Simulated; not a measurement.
**AlNaSiH4: single-point calculation**

- system: AlNaSiH4
- method: RKS wB97M-V/def2-TZVPP

The geometry comes from this level: PBE0-D4/def2-TZVP.

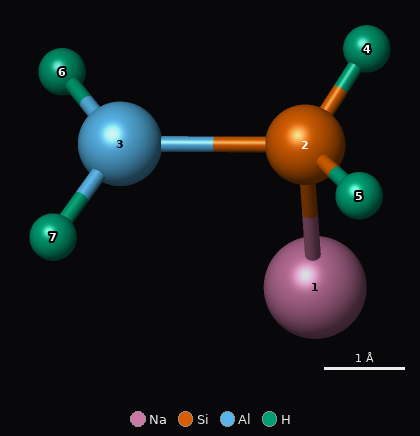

Fig. 1: The structure (ball-and-stick view, seen at a tilt; atoms are numbered from 1 in the order of the input). Sticks mark near contacts.

The input
```yaml
crystal:
  periodic: [false, false, false]
  atoms:
    - {symbol: Na, position_ang: [-1.649642, -1.934308, -0.681522]}
    - {symbol: Si, position_ang: [-1.428115, 0.683586, 0.319539]}
    - {symbol: Al, position_ang: [0.726481, 0.205828, 1.114342]}
    - {symbol: H, position_ang: [-2.554067, 0.885373, 1.281084]}
    - {symbol: H, position_ang: [-1.614759, 1.617652, -0.831806]}
    - {symbol: H, position_ang: [0.913552, -0.570634, 2.499220]}
    - {symbol: H, position_ang: [1.976556, 0.257476, 0.119183]}
basis:
  gaussian: {orbitals: def2-TZVPP}
hamiltonian: {xc: {name: wB97M-V}}
```

Launched with:
```bash
dft run in.yaml --threads 2 --pin off --events-out ev --progress --plain --max-ram 4352MiB
```

The program's output
```
Functional definition: wB97M-V
  name "wB97M-V"
  cite "Mardirossian & Head-Gordon, J. Chem. Phys. 144, 214110 (2016) doi:10.1063/1.4952647"
  cite "Becke, J. Chem. Phys. 107, 8554 (1997) doi:10.1063/1.475007"
  cite "Vydrov & Van Voorhis, J. Chem. Phys. 133, 244103 (2010) doi:10.1063/1.3521275"
  # Of w^i u^j: cxij and so on, Table III.
  parameter omega = 0.3/bohr
  parameter cx = 0.15
  parameter cx01 = 1.007
  parameter cx10 = 0.259
  parameter css00 = 0.443
  parameter css04 = -1.437
  parameter css10 = -4.535
  parameter css20 = -3.390
  parameter css43 = 4.278
  parameter cos00 = 1.000
  parameter cos10 = 1.358
  parameter cos20 = 2.924
  parameter cos21 = -8.812
  parameter cos60 = -1.390
  parameter cos61 = 9.142
  parameter b = 6.0
  parameter c = 0.01
  gx(w, u) = 1 - cx + cx01*u + cx10*w
  gss(w, u) = css00 + css04*u^4 + css10*w + css20*w^2 + css43*w^4*u^3
  gos(w, u) = cos00 + cos10*w + (cos20 + cos21*u)*w^2 + (cos60 + cos61*u)*w^6
  exchange = spin_sum(e_x_unif_sr(omega)*gx(b97_w, b97_u_x)) + cx*exact_x_sr(omega) + exact_x_lr(omega)
  correlation = spin_sum(e_c_pw_mod_same_spin*gss(b97_w, b97_u_same))
      + integral(e_c_pw_mod_opposite_spin*gos(b97_w_opposite, b97_u_opposite)) + vv10(b, c)
1076 factors; their error is unknown
325 factors; integrals over basis functions are off by at most 2.2e-5 eV
mean field evaluation 1: about -18952.9054 eV, gradient 1.4e1 eV
mean field evaluation 2: about -18953.5581 eV, gradient 7.2e0 eV
mean field evaluation 4: about -18953.7116 eV, gradient 3.4e-1 eV
mean field evaluation 8: about -18953.7376 eV, gradient 9.3e-3 eV
mean field evaluation 16: about -18953.7376 eV, gradient 3.0e-5 eV
mean field -18953.73756087 eV, -696.5370080571 hartree, gradient 3.0e-5 eV, S^2 0.000000; 0 other end points of the search recorded, 0 dependent functions left out
reference -18953.73762888 eV, -696.5370105564 hartree; 21, 21 occupied and 151, 151 virtual orbitals, 1076 factors
Total energy: -18953.73762888 eV, -696.5370105564 hartree
```

Results in brief

```tsv
quantity	value
outcome	converged
total energy	−18953.7376 eV
SCF solution under orbital rotations	stable
hardware	2 threads of Arm Neoverse V2, 23 GiB of memory available, shared host
wall time	10 s (CPU time 19 s)
peak memory	0.41 GiB
```
